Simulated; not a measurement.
# ZnS (F-43m): Si_Zn, q = +1, part 2 of 2

How does the lattice of ZnS (F-43m) respond to Si_Zn at charge +1, and which states lie at the filling edge? The model is a cell of 54 host atoms with 1 Zn taken out and 1 Si put in.

Plane-wave PAW DFT, r2SCAN; relaxation and single points of a defect supercell at fixed charge in a uniform background.

So far: Starting point; Relaxation, r2SCAN.

## Step 2: Relaxation, r2SCAN (continued)

Level of this step: plane-wave PAW DFT, r2SCAN; relaxation of all atoms of a defect supercell at fixed charge in a uniform background; PAW set soft_1.

Step by step:

| step | energy less that of the first step (eV) | largest force component (eV/Å) |
| --- | --- | --- |
| 1 | 0.0000 | 0.8749 |
| 2 | -0.5861 | 0.5170 |
| 3 | -0.8445 | 0.2290 |
| 4 | -0.8871 | 0.1031 |
| 5 | -0.8614 | 0.2216 |
| 6 | -0.8938 | 0.0354 |
| 7 | -0.8936 | 0.0487 |
| 8 | -0.8949 | 0.0100 |

Relaxation steps 5, 7 were tried and not accepted.

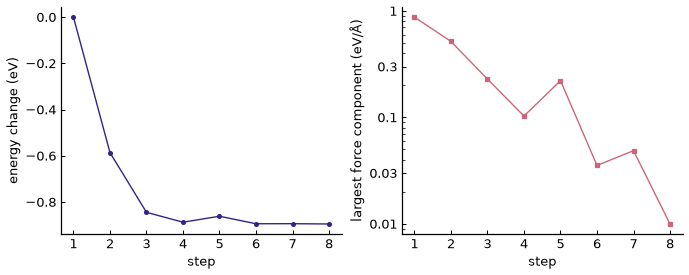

Energy and largest force along the relaxation.

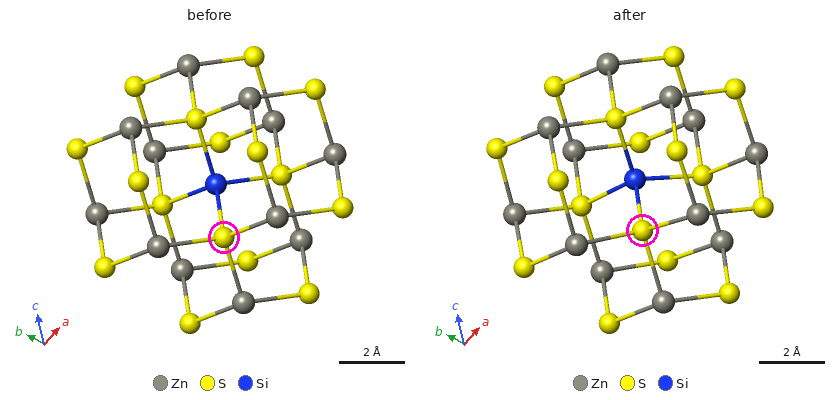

Before and after: the atoms that start within 5 Å of the centre. S22, which moves most, is ringed if it is among them.

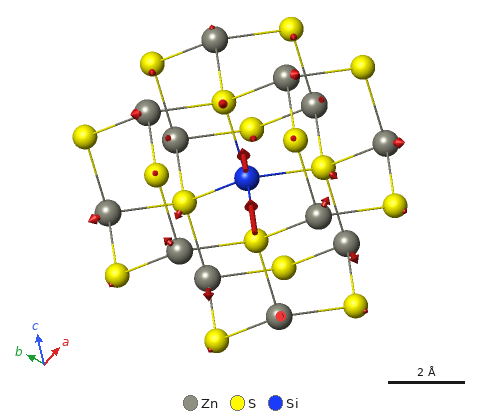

Displacements in the relaxation from the typed sites near the centre, exaggerated, the mean shift taken out; the longest in the cell stands for 0.28 Å.

The atoms that moved most (Å, from the sites as typed, ahead of the random displacement, the mean shift of all atoms taken out):

| atom | dx | dy | dz | length |
| --- | --- | --- | --- | --- |
| S22 | 0.160 | 0.160 | 0.161 | 0.277 |
| Si47 | 0.107 | 0.106 | 0.107 | 0.185 |
| Zn35 | 0.033 | -0.058 | -0.036 | 0.076 |
| Zn51 | -0.035 | -0.057 | 0.032 | 0.074 |
| Zn5 | -0.057 | 0.031 | -0.036 | 0.074 |
| Zn37 | -0.037 | 0.031 | -0.056 | 0.074 |
| Zn25 | 0.031 | -0.036 | -0.057 | 0.074 |
| Zn9 | -0.057 | -0.034 | 0.030 | 0.073 |

The largest force component ends at 0.0100 eV/Å, within the tolerance of 0.02 eV/Å. The energy fell by 0.89 eV, counted from the randomly displaced start.

Neighbours of Si47 at the end:

| atom | distance (Å) |
| --- | --- |
| S22 | 2.241 |
| S24 | 2.301 |
| S40 | 2.304 |
| S28 | 2.305 |
| Zn53 | 3.688 |
| Zn43 | 3.688 |
| Zn11 | 3.688 |
| Zn9 | 3.879 |
| Zn25 | 3.880 |
| Zn51 | 3.880 |
| Zn37 | 3.880 |
| Zn5 | 3.881 |
| Zn35 | 3.881 |

## Step 3: Single point

The relaxed structure is kept and the sampling changed to a 2×2×2 shifted mesh. This run also reports how far each state near the gap is spread, and the spin density at the nuclei.

The sampling is now a 2×2×2 shifted mesh.

Input file qp1_M1.point/input.yaml:

```yaml
crystal:
  checkpoint: "../qp1_M1.relax.run"
  host: checkpoint
total_charge: 1
basis:
  ecutwfc: 500
  xc_grid: 2
hamiltonian:
  xc: r2scan
  pseudopotentials: { kind: paw, paw: { folder: soft_1 } }
kpoints:
  mp_grid: { grid: [2, 2, 2], shift: [0.5, 0.5, 0.5] }
magnetization:
  spin_polarized: true
  initial_magnetization: 1
  spin_locking: { lock_magnetization: hard }
scf:
  occupations: { method: fermi_dirac, width: 0.01 }
  max_iter: 80
output:
  forces: true
  eigenvalues: true
  charged_corrections:
    epsilon: 6.09
    static_epsilon: 9.21
    defect_position: [0.666667, 0.333333, 0.666667]
  eigenstates: { localisation: true }
  populations: true
  efg: {}
  band_densities: [{ bands: [v1, v1] }, { bands: [c1, c1] }]
  write_density: true
  write_potential: true
  volumetric_format: npy
checkpoint:
  read: "../qp1_M1.relax.run"
  write: "../qp1_M1.point.run"
  compress: false
  write_wavefunctions: false
  write_every: 100000
```

Command:

```
> dft run input.yaml --threads 4 --pin off --max-ram 15073MiB --backend cpu --events-out ev --progress --plain --runs-dir out
```

Numbers of over 12 decimals in the logs are rounded to 6 here.

What it wrote:

```text
[...]
crystal.checkpoint: the structure is that of <dir>, a `relax` run, at its step 8: its result, under r2scan at a charge of 1 e; 54 atoms read, 0 with a starting moment; crystal.structure_sha256 for this input is
[...]
Crystal: 54 atoms, lattice volume = 1057.178 Å³
Basis set: ecut = 500 eV, 26813 PW (Γ), exchange–correlation on 180×180×180 points (8 copies of the dense FFT grid, shifted against one another)
Bands: 293, of which v1, the nominal top of the filled ones, is band 239 counted from 1 (238 counted from 0)
Symmetry: 1 space group operations
[...]
k-points: 4 of 8 (time reversal used)
[...]
Stability of the state it starts from, as read at its close in the collinear treatment: not read, because the mixer in use, unlike msr1, does not test its closes by its own steps (another_mixer); its run was given moments
Starting moments: Σ|m| = 1 μB on 54 of 54 sites; this step starts from the density that it was given
[...]
SCF iter  12: F=-111620.653882 eV  HF=-111620.653882 eV  |F-HF|=2.74e-9  |Δ(HF+E_count)|=   1.53e-8  Δρ=6.46e-7 (↑6.46e-7 ↓6.45e-7)  dr2=1.45e-8  dr2_τ=1.07e-10  dr2_m=2.26e-10  M=1.000 μB ∫|m|=1.118 μB  ethr=9.97e-12  ⟨swp⟩=8.4  Hψ=15309  notcnv=0
SCF 1 converged in 12 iterations: F = -111620.653882 eV  dr2 = 1.45e-8
[...]
this state was not tested for a lower state beside it, because the mixer in use, unlike msr1, does not test its closes by its own steps (another_mixer; see scf.mixing.algorithm and scf.lower_state_search)
SCF converged after 12 iterations
Magnetization: 1.0000 μB (239.0000 up, 238.0000 down)
Absolute magnetization: 1.1215 μB (∫|ρ↑−ρ↓|, with the PAW one-centre terms)
[...]
Per-site moments (μB) at R_I (Å): [(3.843527359514126e-5, 0.959976), (0.011308, 0.956679), (4.165013880246411e-5, 0.956007), [... 51 left out ...]
Free energy (F): -111620.653882 eV
[...]
Internal energy: -111620.653882 eV  (E = F + TS)
E sigma→0 (E₀):  -111620.653882 eV
Fermi energy:    7.970081 (↑ 8.287299, ↓ 6.814599) eV
[...]
--- Forces (eV/Å), atoms counted from 1 ---
  atom   1  Zn     0.03091794     0.01986227     0.03057453
  atom   2  S     -0.01149970    -0.02844783    -0.01136951
  [... 8 atoms left out ...]
  atom  11  Zn     0.01649420     0.00736818     0.00808962
  [... 10 atoms left out ...]
  atom  22  S     -0.17709829    -0.16836704    -0.17284199
  [... 1 atom left out ...]
  atom  24  S      0.11738253     0.11855874    -0.23012092
  [... 3 atoms left out ...]
  atom  28  S      0.11306452    -0.21830404     0.11648303
  atom  29  Zn     0.00211841     0.04610127     0.04770637
  [... 10 atoms left out ...]
  atom  40  S     -0.22629362     0.11302452     0.11613665
  atom  41  Zn     0.05487467    -0.00283854     0.05400178
  [... 1 atom left out ...]
  atom  43  Zn     0.00729739     0.00568912     0.01426961
  [... 1 atom left out ...]
  atom  45  Zn     0.05483649     0.05277618    -0.00127830
  [... 1 atom left out ...]
  atom  47  Si     0.05350793     0.04447492     0.05833777
  [... 7 atoms left out ...]
  max |Σ_I F_I| component: 4.14e-4 eV/Å
--- PAW observables at the nuclei: V_zz in 10²¹ V/m², potentials from the cell's mean, atoms counted from 1 ---
  [... 20 lines on atoms farther from the defect left out ...]
  atom  11  Zn V_zz =    +1.893271   η = 0.4202   by run symmetry: allowed
            electrostatic potential = -3942.304717 V   contact ρ = 169877.556846 e/Å³   contact ρ_s (e/Å³): all electrons -0.057925, valence -0.055248
  [... 20 lines on atoms farther from the defect left out ...]
  atom  22  S  V_zz =    +8.987084   η = 0.0044   by run symmetry: allowed
[...]
atom  24  S  V_zz =    +5.737934   η = 0.0022   by run symmetry: allowed
[...]
atom  28  S  V_zz =    +5.662389   η = 0.0033   by run symmetry: allowed
[...]
atom  29  Zn V_zz =    +3.873978   η = 0.4127   by run symmetry: allowed
[...]
atom  40  S  V_zz =    +5.681455   η = 0.0015   by run symmetry: allowed
[...]
atom  41  Zn V_zz =    +3.990631   η = 0.3945   by run symmetry: allowed
[...]
atom  43  Zn V_zz =    +1.932824   η = 0.4247   by run symmetry: allowed
[...]
atom  45  Zn V_zz =    +3.987330   η = 0.3978   by run symmetry: allowed
[...]
atom  47  Si V_zz =    -1.239211   η = 0.0252   by run symmetry: allowed
[...]
--- Charged-cell corrections in eV (Makov–Payne, q = +1.000 e, ε = 6.090 of the electrons, 9.210 with the ions) ---
[...]
E_corr1          = +0.335193  (monopole, q²α_M/2εL)
  F Makov-Payne    = n/a  (the rows are of the electrons' constant alone; dft place-levels tells what screens the charge)
[...]
--- Band table (eV; the first three rows and the last of 8) ---
[...]
[... further k-points left out ...]
--- Löwdin populations: 54 sites ---
  site symbol       q [e]    m [muB]
     0     Zn     10.6705     0.0000
     1      S      7.1175     0.0096
  [... 8 atoms left out ...]
    10     Zn     10.6750    -0.0008
  [... 10 atoms left out ...]
    21      S      6.7395     0.0148
  [... 1 atom left out ...]
    23      S      6.7856     0.1402
  [... 3 atoms left out ...]
    27      S      6.7881     0.1430
    28     Zn     10.6784     0.0015
  [... 10 atoms left out ...]
    39      S      6.7873     0.1421
    40     Zn     10.6786     0.0015
  [... 1 atom left out ...]
    42     Zn     10.6751    -0.0008
  [... 1 atom left out ...]
    44     Zn     10.6786     0.0015
  [... 1 atom left out ...]
    46     Si      3.5244     0.4131
  [... 7 atoms left out ...]
  spilling = 0.010582 (of n_electrons = 477.000000)
--- Band densities, each state counted as filled ---
  window                                       electrons  max residual (eV)  cut levels
  bands: [v1, v1]                    1.000000 + 1.000000             4.1e-4           0
  bands: [c1, c1]                    1.000000 + 1.000000             3.1e-4           0
```

It took 9.1 min on 4 threads of Intel Xeon Platinum 8259CL at 2.50GHz (Skylake/Cascade Lake), shared host; peak memory 8.1 GiB; 33 min of CPU time.

Reading the cycles: dr2 is the Hartree energy of the density residual (eV), the measure of convergence; HF is the Harris–Foulkes estimate of the energy, which meets the free energy F at convergence.

Under r2SCAN at a 2×2×2 shifted mesh the largest force component on this structure is 0.23 eV/Å, so it isn't at rest in these settings.

From eigenstates.tsv, first k-point; energies on the run's zero. The participation number counts the atoms that a state is spread over, of 54; bands count from 0.

| spin | band | energy (eV) | occupation | participation | largest share on | share |
| --- | --- | --- | --- | --- | --- | --- |
| down | 232 | 4.888 | 1.00 | 36.3 | S10 | 0.04 |
| down | 233 | 5.009 | 1.00 | 38.3 | S14 | 0.05 |
| down | 234 | 5.065 | 1.00 | 40.3 | S32 | 0.04 |
| down | 235 | 5.065 | 1.00 | 40.3 | S14 | 0.04 |
| down | 236 | 5.486 | 1.00 | 37.7 | S50 | 0.05 |
| down | 237 | 5.486 | 1.00 | 37.7 | S8 | 0.05 |
| down | 238 | 8.136 | 0.00 | 11.1 | Si47 | 0.22 |
| down | 239 | 8.895 | 0.00 | 46.6 | Si47 | 0.05 |
| down | 240 | 9.281 | 0.00 | 13.7 | Si47 | 0.21 |
| down | 241 | 9.284 | 0.00 | 13.7 | Si47 | 0.21 |
| down | 242 | 9.295 | 0.00 | 19.6 | Si47 | 0.16 |
| up | 233 | 5.000 | 1.00 | 37.4 | S14 | 0.05 |
| up | 234 | 5.057 | 1.00 | 39.9 | S32 | 0.04 |
| up | 235 | 5.057 | 1.00 | 39.9 | S14 | 0.04 |
| up | 236 | 5.478 | 1.00 | 37.1 | S50 | 0.05 |
| up | 237 | 5.479 | 1.00 | 37.1 | S8 | 0.05 |
| up | 238 | 7.394 | 1.00 | 7.3 | Si47 | 0.27 |
| up | 239 | 8.771 | 0.00 | 40.4 | Si47 | 0.07 |
| up | 240 | 9.099 | 0.00 | 15.6 | Si47 | 0.20 |
| up | 241 | 9.131 | 0.00 | 11.3 | Si47 | 0.24 |
| up | 242 | 9.132 | 0.00 | 11.2 | Si47 | 0.24 |
| up | 243 | 9.543 | 0.00 | 46.1 | Zn43 | 0.03 |

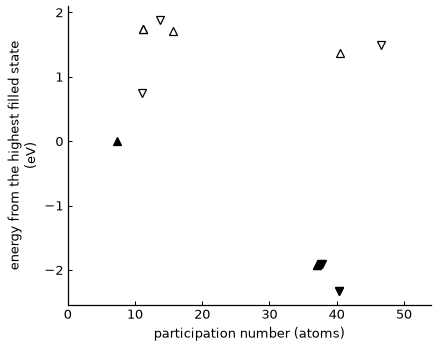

States next to the filling edge at the first k-point: energy against spread. Filled marks are occupied, open marks empty; triangles up and down are the spins.

Under r2SCAN at the first k-point of a 2×2×2 shifted mesh, the highest filled state is spin up, spread over 7 of 54 atoms, and the lowest empty one, 0.74 eV above it, is spin down, spread over 11 of 54 atoms.

Löwdin populations of the atoms near the centre, and their excess over far atoms of the same element, which can also hold differences between inequivalent host sites (the log counts sites from 0):

| atom | distance from the centre (Å) | electrons | excess |
| --- | --- | --- | --- |
| Si47 | 0.18 | 3.524 | - |
| S22 | 2.06 | 6.739 | -0.383 |
| S24 | 2.35 | 6.786 | -0.336 |
| S40 | 2.35 | 6.787 | -0.335 |
| S28 | 2.36 | 6.788 | -0.334 |
| Zn29 | 3.80 | 10.678 | 0.007 |
| Zn41 | 3.80 | 10.679 | 0.008 |
| Zn45 | 3.80 | 10.679 | 0.008 |

The largest moments in the atoms' spheres: Si47 0.21, S28 0.10, S40 0.10, S24 0.10, S22 0.02, S16 0.01 μB.

Contact couplings A = (2/3) μ0 ge μB gN μN ρs / (2S h), for each element's most abundant magnetic isotope:

| atom | isotope | distance from the centre (Å) | contact spin density (e/Å³) | A (MHz) |
| --- | --- | --- | --- | --- |
| Si47 | 29Si | 0.18 | 13.9 | -1826.0 |
| S28 | 33S | 2.36 | 2.35 | 119.8 |
| S40 | 33S | 2.35 | 2.35 | 119.5 |
| S24 | 33S | 2.35 | 2.32 | 118.2 |
| S16 | 33S | 5.88 | 0.349 | 17.8 |
| S32 | 33S | 5.88 | 0.344 | 17.5 |
| S2 | 33S | 5.88 | 0.342 | 17.4 |
| Zn5 | 67Zn | 3.87 | 0.362 | 15.0 |
| Zn37 | 67Zn | 3.87 | 0.359 | 14.9 |
| Zn35 | 67Zn | 3.88 | 0.359 | 14.9 |

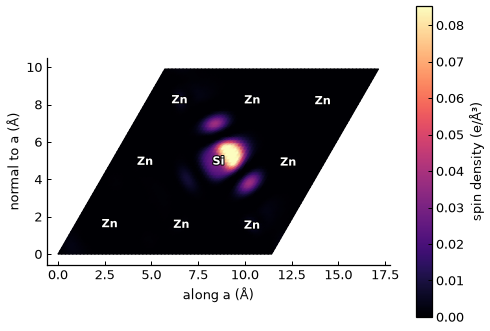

Spin density in the ac plane at fractional y = 0.333, through the centre, with atoms of Zn and Si within 0.45 Å of it.

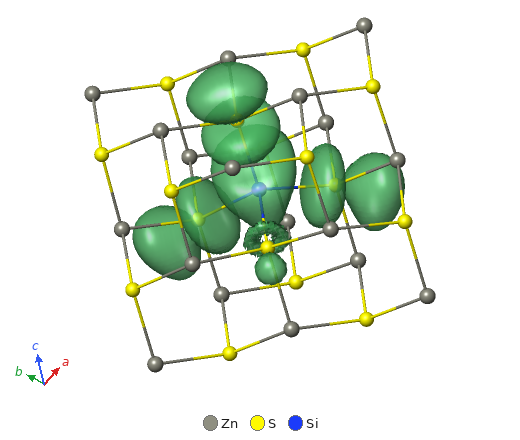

Surface of spin density = 0.0076 e/Å³, which holds about 70 % of the integral of its size. Atoms within 5.5 Å of the centre are drawn.

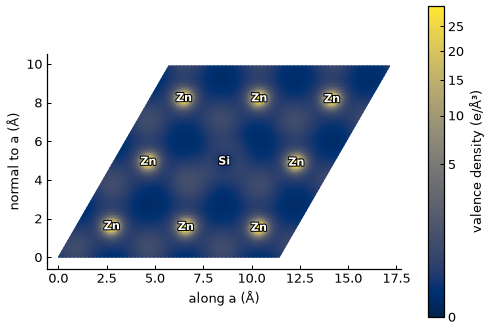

Valence density in the ac plane at fractional y = 0.333, through the centre, with atoms of Zn and Si within 0.45 Å of it. It is the smooth field of the valence electrons, not physical close to the nuclei. The colour scale is stretched toward low values.

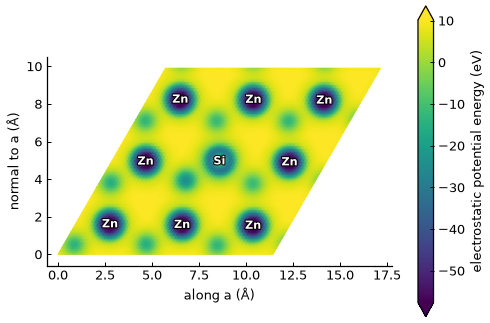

Electrostatic potential energy in the ac plane at fractional y = 0.333, through the centre, with atoms of Zn and Si within 0.45 Å of it. With pseudopotentials it is smooth inside the atoms' cores, unlike the true potential.

From the caveats of place-levels on the r2SCAN run of this state at a 2×2×2 shifted mesh, each cut to its opening words:

- charge +1 (1 μB): its alignment with the host at atomic sites is doubtful: the mean over the far sites moves by -0.0616 eV from their farther parts to their nearer, more than [...]
- charge +1 (1 μB): flagged: stability check not made

## Step 4: Summary of results

| Property | Result |
| --- | --- |
| charge | +1 |
| total moment | 1.00 μB, locked in the input |
| energy gained in the first finished relaxation of this state as set up | 0.89 eV, from the randomly displaced start |
| largest displacement from the ideal sites | 0.28 Å |
| neighbours of Si47 | S 2.24, S 2.30, S 2.30, S 2.31, Zn 3.69, Zn 3.69, Zn 3.69 Å |
| move of Si47 off its site | 0.18 Å |
| highest filled state at the first k-point | spin up, spread over 7 of 54 atoms |
| lowest empty state at the first k-point | 0.74 eV above it, spin down, spread over 11 of 54 atoms |

In words: At charge +1 the cell relaxes by 0.89 eV from its start (a figure that depends in part on that start) in its first finished relaxation; after the last one (r2SCAN) atoms stand up to 0.28 Å from the ideal sites; at the first k-point the highest filled state is spread over 7 of 54 atoms and the lowest empty one lies 0.74 eV above it. place-levels (r2SCAN) holds charge +1 at 1 μB, and puts (+2/+1) at 2.04 eV (no change of the lowest state) and (+1/0) at 1.95 eV (no change of the lowest state) above the valence top, with a gap of 2.70 eV. The energy fell by 0.895 eV from the randomly displaced start; against the sites as typed, S22 ends farthest off, by 0.28 Å, once the mean shift is taken out. Against a neutral run at the same places, place-levels reads the difference in charge as narrow (1.36 Å where it is widest against the cell, wide from 1.62 Å); the carrier so read can be that of either run. Limits: r2SCAN makes the gap too small and tends to spread out bound carriers; force components of up to 0.23 eV/Å remain in a run at the final settings.

[Logs are printed without paths, hosts, clocks, repeated set-up lines and the standing remarks that a program may print on its own settings, such as how far it seeks lower states.]

[Hosts, paths, dates, database ids (printed as entryN), source tags and the programs' standing remarks are cut or masked in the printed files.]

[A defect's name tells the site on which it was built; relaxed atoms can leave that site.]

[For some hosts the program warned that the k-mesh of the response run may be too coarse for force constants and the static dielectric constant; such warnings are not shown here.]
